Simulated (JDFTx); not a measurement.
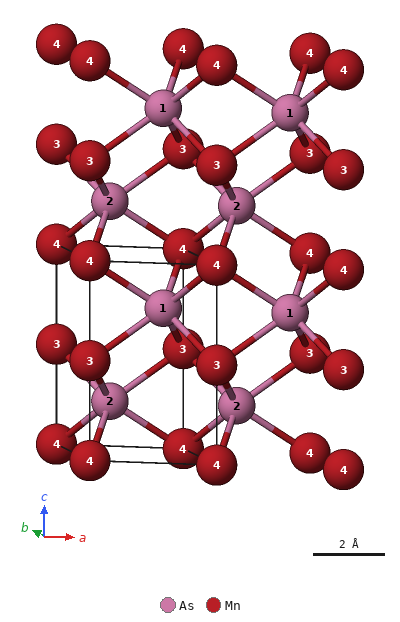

*The structure as given in the input (ball-and-stick view of the cell of the calculation, repeated 2 × 1 × 2, seen slightly off an axis; atoms are numbered from 1 in the order of the input). An atom can appear more than once, as a periodic image.*

Near neighbours in the periodic cell (some may lie outside the picture): As has 6 Mn at 2.57 Å; Mn has 6 As at 2.57 Å.

# MnAs: geometry relaxation (part 1 of 4)

MnAs (P6₃/mmc, 4 atoms in the cell), computed with Kohn-Sham DFT of a periodic cell, PBE, PseudoDojo-SR-PBE-0.5-standard, spin-polarised (JDFTx 1.7.0 (patched build)).

The structure derives from an entry of the Crystallography Open Database.

The input
```
lattice \
    7.0108839224    -3.5054419612     0.0000000000 \
    0.0000000000     6.0716035797     0.0000000000 \
    0.0000000000     0.0000000000    10.7544313752
coords-type Cartesian
ion As     3.5054419615     2.0238678597     8.0658235314 1
ion As    -0.0000000004     4.0477357200     2.6886078438 1
ion Mn     0.0000000000     0.0000000000     5.3772156876 1
ion Mn     0.0000000000     0.0000000000     0.0000000000 1

ion-species pseudo/As.upf
ion-species pseudo/Mn.upf
elec-cutoff 48 384
elec-ex-corr gga-PBE
kpoint-folding 2 2 1
elec-smearing Fermi 0.0018374661
elec-n-bands 44
spintype z-spin
initial-magnetic-moments Mn 4 4
elec-initial-magnetization 8 no
electronic-SCF nIterations 100 energyDiffThreshold 1e-09
electronic-minimize nIterations 30 energyDiffThreshold 1e-7
forces-output-coords Cartesian
lattice-minimize nIterations 40 energyDiffThreshold 1e-6

dump-name run.$VAR
dump End Ecomponents EigStats BandEigs Kpoints Forces Stress ElecDensity Dtot
```

Hardware: 1 thread of AMD EPYC (Zen 5), 32 GiB of memory available, shared host.

Run as:
```bash
jdftx -c 1 -i MnAs.in -o MnAs.out
```

Output
```
*************** JDFTx 1.7.0 (patched build) ***************

Input parsed successfully to the following command list (including defaults):
[... the input with its defaults ...]

---------- Setting up symmetries ----------

Found 24 point-group symmetries of the bravais lattice
Found 24 space-group symmetries with basis
Applied RMS atom displacement 2.86138e-10 bohrs to make symmetries exact.

---------- Initializing the Grid ----------
R =
[      7.01088     -3.50544            0  ]
[            0       6.0716            0  ]
[            0            0      10.7544  ]
unit cell volume = 457.787
G =
[   0.896204   0.517424         -0  ]
[          0    1.03485          0  ]
[          0         -0   0.584242  ]
Minimum fftbox size, Smin = [  64  64  96  ]
Chosen fftbox size, S = [  64  64  96  ]

---------- Initializing tighter grid for wavefunction operations ----------
R =
[      7.01088     -3.50544            0  ]
[            0       6.0716            0  ]
[            0            0      10.7544  ]
unit cell volume = 457.787
G =
[   0.896204   0.517424         -0  ]
[          0    1.03485          0  ]
[          0         -0   0.584242  ]
Minimum fftbox size, Smin = [  44  44  68  ]
Chosen fftbox size, S = [  48  48  70  ]

---------- Exchange Correlation functional ----------
Initalized PBE GGA exchange.
Initalized PBE GGA correlation.

---------- Setting up pseudopotentials ----------
Width of ionic core gaussian charges (only for fluid interactions / plotting) set to 0

Reading pseudopotential file 'pseudo/As.upf':
  'As' pseudopotential, 'PBE' functional
  Generated using ONCVPSP code by D. R. Hamann
  15 valence electrons, 3 orbitals, 6 projectors, 1001 radial grid points, with lMax = 2
    3D    l: 2   occupation: 10.0   eigenvalue: -1.493697
    4S    l: 0   occupation:  2.0   eigenvalue: -0.532653
    4P    l: 1   occupation:  3.0   eigenvalue: -0.190913
  Core radius for overlap checks: 1.74 bohrs.

Reading pseudopotential file 'pseudo/Mn.upf':
  'Mn' pseudopotential, 'PBE' functional
  Generated using ONCVPSP code by D. R. Hamann
  15 valence electrons, 4 orbitals, 6 projectors, 1001 radial grid points, with lMax = 2
    3S    l: 0   occupation:  2.0   eigenvalue: -3.156011
    3P    l: 1   occupation:  6.0   eigenvalue: -2.006265
    3D    l: 2   occupation:  5.0   eigenvalue: -0.248833
    4S    l: 0   occupation:  2.0   eigenvalue: -0.187687
  Core radius for overlap checks: 1.55 bohrs.

Initialized 2 species with 4 total atoms.

Folded 1 k-points by 2x2x1 to 4 k-points.

---------- Setting up k-points, bands, fillings ----------
Reduced to 2 k-points under symmetry.
Computing the number of bands and number of electrons
Calculating initial fillings.
nElectrons:  60.000000   nBands: 44   nStates: 4

----- Setting up reduced wavefunction bases (one per k-point) -----
average nbasis = 7259.250 , ideal nbasis = 7271.424

---------- Setting up ewald sum ----------
Optimum gaussian width for ewald sums = 2.440364 bohr.
Real space sum over 1089 unit cells with max indices [  5  5  4  ]
Reciprocal space sum over 2873 terms with max indices [  6  6  8  ]

---------- Allocating electronic variables ----------
Initializing wave functions:  linear combination of atomic orbitals
Note: number of bands (44) exceeds available atomic orbitals (38)
As pseudo-atom occupations:   s ( 2 )  p ( 3 )  d ( 10 )
Mn (M=4) pseudo-atom majority spin occupations:   s ( 1 0.5 )  p ( 3 )  d ( 5 )
Mn (M=4) pseudo-atom minority spin occupations:   s ( 1 0 )  p ( 3 )  d ( 1.5 )
	FillingsUpdate:  mu: +1.363182390  nElectrons: 60.000000  magneticMoment: [ Abs: 0.19336  Tot: +0.01696 ]
LCAOMinimize: Iter:   0  F: -386.0345155958951864  |grad|_K:  3.682e-02  alpha:  1.000e+00
	FillingsUpdate:  mu: +1.250588905  nElectrons: 60.000000  magneticMoment: [ Abs: 0.23525  Tot: +0.00000 ]
LCAOMinimize: Iter:   1  F: -389.0229572166147136  |grad|_K:  4.913e-02  alpha:  1.953e-01  linmin: -1.528e-01  cgtest:  5.479e-01
	FillingsUpdate:  mu: +0.323144615  nElectrons: 60.000000  magneticMoment: [ Abs: 5.82915  Tot: +5.57849 ]
[... 34 lines of inner loops ...]
LCAOMinimize: 	Predicted alpha/alphaT>3.000000, increasing alphaT to 5.816799e-01.
	FillingsUpdate:  mu: +0.531606714  nElectrons: 60.000000  magneticMoment: [ Abs: 7.47527  Tot: +6.51179 ]
LCAOMinimize: Iter:  16  F: -399.5921111059849409  |grad|_K:  1.431e-06  alpha:  9.549e-01  linmin: -1.280e-02  cgtest:  6.910e-02
LCAOMinimize: Converged (|Delta F|<1.000000e-06 for 2 iters).

--------- Lattice Minimization ---------

-------- Electronic minimization -----------
Will mix electronic density at each iteration.
	FillingsUpdate:  mu: +0.531606714  nElectrons: 60.000000  magneticMoment: [ Abs: 7.47527  Tot: +6.51179 ]
	FillingsUpdate:  mu: +0.517481228  nElectrons: 60.000000  magneticMoment: [ Abs: 7.47527  Tot: +6.51179 ]
SCF: Cycle:  0   F: -399.712607130165054   dF: -1.205e-01   |Residual|: 1.873e-01   |deigs|: 1.400e-01
	FillingsUpdate:  mu: +0.498400604  nElectrons: 60.000000  magneticMoment: [ Abs: 7.36351  Tot: +6.51013 ]
SCF: Cycle:  1   F: -399.724347483857969   dF: -1.174e-02   |Residual|: 6.474e-02   |deigs|: 2.433e-02
	FillingsUpdate:  mu: +0.505197041  nElectrons: 60.000000  magneticMoment: [ Abs: 7.25073  Tot: +6.50513 ]
SCF: Cycle:  2   F: -399.730085958561574   dF: -5.738e-03   |Residual|: 3.583e-02   |deigs|: 1.068e-02
	FillingsUpdate:  mu: +0.502717639  nElectrons: 60.000000  magneticMoment: [ Abs: 7.24609  Tot: +6.50829 ]
SCF: Cycle:  3   F: -399.730659276563244   dF: -5.733e-04   |Residual|: 1.048e-02   |deigs|: 5.268e-03
	FillingsUpdate:  mu: +0.503281645  nElectrons: 60.000000  magneticMoment: [ Abs: 7.27190  Tot: +6.51003 ]
SCF: Cycle:  4   F: -399.730691484396345   dF: -3.221e-05   |Residual|: 3.723e-03   |deigs|: 7.861e-04
	FillingsUpdate:  mu: +0.503356921  nElectrons: 60.000000  magneticMoment: [ Abs: 7.28104  Tot: +6.51195 ]
SCF: Cycle:  5   F: -399.730694343481730   dF: -2.859e-06   |Residual|: 1.271e-03   |deigs|: 2.990e-04
	FillingsUpdate:  mu: +0.503309031  nElectrons: 60.000000  magneticMoment: [ Abs: 7.27647  Tot: +6.51192 ]
SCF: Cycle:  6   F: -399.730695508040526   dF: -1.165e-06   |Residual|: 5.182e-04   |deigs|: 1.759e-04
	FillingsUpdate:  mu: +0.503333817  nElectrons: 60.000000  magneticMoment: [ Abs: 7.27530  Tot: +6.51197 ]
SCF: Cycle:  7   F: -399.730695746317451   dF: -2.383e-07   |Residual|: 1.954e-04   |deigs|: 5.704e-05
	FillingsUpdate:  mu: +0.503351422  nElectrons: 60.000000  magneticMoment: [ Abs: 7.27566  Tot: +6.51206 ]
SCF: Cycle:  8   F: -399.730695832870026   dF: -8.655e-08   |Residual|: 5.803e-05   |deigs|: 5.158e-05
	FillingsUpdate:  mu: +0.503353541  nElectrons: 60.000000  magneticMoment: [ Abs: 7.27565  Tot: +6.51206 ]
SCF: Cycle:  9   F: -399.730695854764349   dF: -2.189e-08   |Residual|: 3.073e-05   |deigs|: 2.714e-05
	FillingsUpdate:  mu: +0.503354494  nElectrons: 60.000000  magneticMoment: [ Abs: 7.27573  Tot: +6.51207 ]
SCF: Cycle: 10   F: -399.730695863629023   dF: -8.865e-09   |Residual|: 1.356e-05   |deigs|: 2.543e-05
	FillingsUpdate:  mu: +0.503355795  nElectrons: 60.000000  magneticMoment: [ Abs: 7.27570  Tot: +6.51207 ]
SCF: Cycle: 11   F: -399.730695866728468   dF: -3.099e-09   |Residual|: 4.037e-06   |deigs|: 1.392e-05
	FillingsUpdate:  mu: +0.503355748  nElectrons: 60.000000  magneticMoment: [ Abs: 7.27570  Tot: +6.51207 ]
SCF: Cycle: 12   F: -399.730695868141709   dF: -1.413e-09   |Residual|: 4.826e-06   |deigs|: 1.165e-05
	FillingsUpdate:  mu: +0.503355959  nElectrons: 60.000000  magneticMoment: [ Abs: 7.27570  Tot: +6.51208 ]
SCF: Cycle: 13   F: -399.730695868740781   dF: -5.991e-10   |Residual|: 2.648e-06   |deigs|: 8.473e-06
	FillingsUpdate:  mu: +0.503356257  nElectrons: 60.000000  magneticMoment: [ Abs: 7.27570  Tot: +6.51208 ]
SCF: Cycle: 14   F: -399.730695869008514   dF: -2.677e-10   |Residual|: 1.886e-06   |deigs|: 1.024e-05
SCF: Converged (|Delta E|<1.000000e-09 for 2 iters).

Setting wave functions to eigenvectors of Hamiltonian
# Lattice vectors:
R =
[      7.01088     -3.50544            0  ]
[            0       6.0716            0  ]
[            0            0      10.7544  ]
unit cell volume = 457.787

# Strain tensor in Cartesian coordinates:
[            0            0            0  ]
[            0            0            0  ]
[            0            0            0  ]

# Stress tensor in Cartesian coordinates [Eh/a0^3]:
[  1.62177e-05            0            0  ]
[            0  1.62177e-05            0  ]
[            0            0  0.000450348  ]

# Ionic positions in cartesian coordinates:
ion As   3.505441961175000   2.023867859900000   8.065823531400001 1
ion As  -0.000000000025000   4.047735719800000   2.688607843800000 1
ion Mn  -0.000000000025000   0.000000000000000   5.377215687600000 1
ion Mn  -0.000000000025000   0.000000000000000   0.000000000000000 1

# Forces in Cartesian coordinates:
force As  -0.000000000000000   0.000000000000000   0.000000000000000 1
force As   0.000000000000000   0.000000000000000   0.000000000000000 1
force Mn  -0.000000000000000  -0.000000000000000  -0.000000000000000 1
force Mn  -0.000000000000000  -0.000000000000000   0.000000000000000 1

# Energy components:
   Eewald =     -261.0949989324974467
       EH =      115.9675833172454702
     Eloc =     -330.7728397543353935
      Enl =     -119.3985717264211672
      Exc =      -84.2327838929138579
 Exc_core =       30.2852855605518023
       KE =      249.5162071200209652
-------------------------------------
     Etot =     -399.7301183083497449
       TS =        0.0005775606587636
-------------------------------------
        F =     -399.7306958690085139

LatticeMinimize: Iter:   0  F: -399.730695869008514  |grad|_K:  2.678e-02

#--- Lowdin population analysis ---
# oxidation-state As -0.557 -0.557
# magnetic-moments As -0.190 -0.190
# oxidation-state Mn +0.697 +0.697
# magnetic-moments Mn +3.469 +3.469

-------- Electronic minimization -----------
Will mix electronic density at each iteration.
	FillingsUpdate:  mu: +0.503356257  nElectrons: 60.000000  magneticMoment: [ Abs: 7.24863  Tot: +6.48785 ]
	FillingsUpdate:  mu: +0.505278819  nElectrons: 60.000000  magneticMoment: [ Abs: 7.27373  Tot: +6.51208 ]
SCF: Cycle:  0   F: -399.731393931524508   dF: -2.842e-05   |Residual|: 1.507e-03   |deigs|: 1.675e-05
	FillingsUpdate:  mu: +0.505215044  nElectrons: 60.000000  magneticMoment: [ Abs: 7.26895  Tot: +6.51189 ]
SCF: Cycle:  1   F: -399.731394555523650   dF: -6.240e-07   |Residual|: 6.149e-04   |deigs|: 9.316e-05
	FillingsUpdate:  mu: +0.505253777  nElectrons: 60.000000  magneticMoment: [ Abs: 7.26649  Tot: +6.51152 ]
SCF: Cycle:  2   F: -399.731394746786464   dF: -1.913e-07   |Residual|: 3.392e-04   |deigs|: 6.056e-05
	FillingsUpdate:  mu: +0.505230939  nElectrons: 60.000000  magneticMoment: [ Abs: 7.26558  Tot: +6.51142 ]
SCF: Cycle:  3   F: -399.731394822549703   dF: -7.576e-08   |Residual|: 1.196e-04   |deigs|: 3.064e-05
	FillingsUpdate:  mu: +0.505238598  nElectrons: 60.000000  magneticMoment: [ Abs: 7.26523  Tot: +6.51130 ]
SCF: Cycle:  4   F: -399.731394841764370   dF: -1.921e-08   |Residual|: 3.839e-05   |deigs|: 1.198e-05
	FillingsUpdate:  mu: +0.505236882  nElectrons: 60.000000  magneticMoment: [ Abs: 7.26535  Tot: +6.51127 ]
SCF: Cycle:  5   F: -399.731394845781779   dF: -4.017e-09   |Residual|: 1.335e-05   |deigs|: 3.347e-06
	FillingsUpdate:  mu: +0.505236843  nElectrons: 60.000000  magneticMoment: [ Abs: 7.26536  Tot: +6.51127 ]
SCF: Cycle:  6   F: -399.731394847361969   dF: -1.580e-09   |Residual|: 1.004e-05   |deigs|: 3.471e-06
	FillingsUpdate:  mu: +0.505236416  nElectrons: 60.000000  magneticMoment: [ Abs: 7.26533  Tot: +6.51127 ]
SCF: Cycle:  7   F: -399.731394847926651   dF: -5.647e-10   |Residual|: 4.583e-06   |deigs|: 2.662e-06
	FillingsUpdate:  mu: +0.505236170  nElectrons: 60.000000  magneticMoment: [ Abs: 7.26532  Tot: +6.51127 ]
SCF: Cycle:  8   F: -399.731394848172897   dF: -2.462e-10   |Residual|: 1.689e-06   |deigs|: 2.096e-06
SCF: Converged (|Delta E|<1.000000e-09 for 2 iters).

Setting wave functions to eigenvectors of Hamiltonian
LatticeMinimize: 	Wolfe criterion not satisfied: alpha: 1  (E-E0)/|gdotd0|: -0.974297  gdotd/gdotd0: 0.945105 (taking cubic step)

-------- Electronic minimization -----------
Will mix electronic density at each iteration.
	FillingsUpdate:  mu: +0.505236170  nElectrons: 60.000000  magneticMoment: [ Abs: 7.21128  Tot: +6.46284 ]
	FillingsUpdate:  mu: +0.509107718  nElectrons: 60.000000  magneticMoment: [ Abs: 7.26137  Tot: +6.51127 ]
SCF: Cycle:  0   F: -399.732670871582286   dF: -1.144e-04   |Residual|: 2.931e-03   |deigs|: 3.207e-05
	FillingsUpdate:  mu: +0.508978223  nElectrons: 60.000000  magneticMoment: [ Abs: 7.25192  Tot: +6.51084 ]
SCF: Cycle:  1   F: -399.732673132885793   dF: -2.261e-06   |Residual|: 1.137e-03   |deigs|: 1.899e-04
	FillingsUpdate:  mu: +0.509049912  nElectrons: 60.000000  magneticMoment: [ Abs: 7.24741  Tot: +6.51015 ]
SCF: Cycle:  2   F: -399.732673815197757   dF: -6.823e-07   |Residual|: 6.230e-04   |deigs|: 1.098e-04
	FillingsUpdate:  mu: +0.509010822  nElectrons: 60.000000  magneticMoment: [ Abs: 7.24559  Tot: +6.50987 ]
SCF: Cycle:  3   F: -399.732674054487063   dF: -2.393e-07   |Residual|: 2.104e-04   |deigs|: 5.362e-05
	FillingsUpdate:  mu: +0.509024738  nElectrons: 60.000000  magneticMoment: [ Abs: 7.24511  Tot: +6.50965 ]
SCF: Cycle:  4   F: -399.732674119162482   dF: -6.468e-08   |Residual|: 7.143e-05   |deigs|: 2.029e-05
	FillingsUpdate:  mu: +0.509022079  nElectrons: 60.000000  magneticMoment: [ Abs: 7.24531  Tot: +6.50961 ]
SCF: Cycle:  5   F: -399.732674134408285   dF: -1.525e-08   |Residual|: 2.390e-05   |deigs|: 4.858e-06
	FillingsUpdate:  mu: +0.509022130  nElectrons: 60.000000  magneticMoment: [ Abs: 7.24534  Tot: +6.50960 ]
SCF: Cycle:  6   F: -399.732674139941821   dF: -5.534e-09   |Residual|: 1.583e-05   |deigs|: 8.986e-07
	FillingsUpdate:  mu: +0.509021633  nElectrons: 60.000000  magneticMoment: [ Abs: 7.24530  Tot: +6.50961 ]
SCF: Cycle:  7   F: -399.732674142642054   dF: -2.700e-09   |Residual|: 7.354e-06   |deigs|: 7.954e-07
	FillingsUpdate:  mu: +0.509021737  nElectrons: 60.000000  magneticMoment: [ Abs: 7.24527  Tot: +6.50961 ]
SCF: Cycle:  8   F: -399.732674143749932   dF: -1.108e-09   |Residual|: 3.414e-06   |deigs|: 6.318e-07
	FillingsUpdate:  mu: +0.509021456  nElectrons: 60.000000  magneticMoment: [ Abs: 7.24527  Tot: +6.50961 ]
SCF: Cycle:  9   F: -399.732674144334396   dF: -5.845e-10   |Residual|: 2.575e-06   |deigs|: 4.477e-07
	FillingsUpdate:  mu: +0.509021435  nElectrons: 60.000000  magneticMoment: [ Abs: 7.24527  Tot: +6.50961 ]
SCF: Cycle: 10   F: -399.732674144556029   dF: -2.216e-10   |Residual|: 2.182e-06   |deigs|: 2.659e-07
SCF: Converged (|Delta E|<1.000000e-09 for 2 iters).

Setting wave functions to eigenvectors of Hamiltonian
# Lattice vectors:
R =
[      7.00826     -3.50413            0  ]
[            0      6.06933            0  ]
[            0            0      10.6427  ]
unit cell volume = 452.692

# Strain tensor in Cartesian coordinates:
[  -0.00037494            0            0  ]
[            0  -0.00037494            0  ]
[            0            0   -0.0103885  ]

# Stress tensor in Cartesian coordinates [Eh/a0^3]:
[ -6.55182e-06            0            0  ]
[            0 -6.55182e-06            0  ]
[            0            0  0.000379913  ]

# Ionic positions in cartesian coordinates:
ion As   3.504127629192807   2.023109029976302   7.982032048821603 1
ion As  -0.000000000024991   4.046218059952603   2.660677349607201 1
ion Mn  -0.000000000024991   0.000000000000000   5.321354699214401 1
ion Mn  -0.000000000024991   0.000000000000000   0.000000000000000 1
```
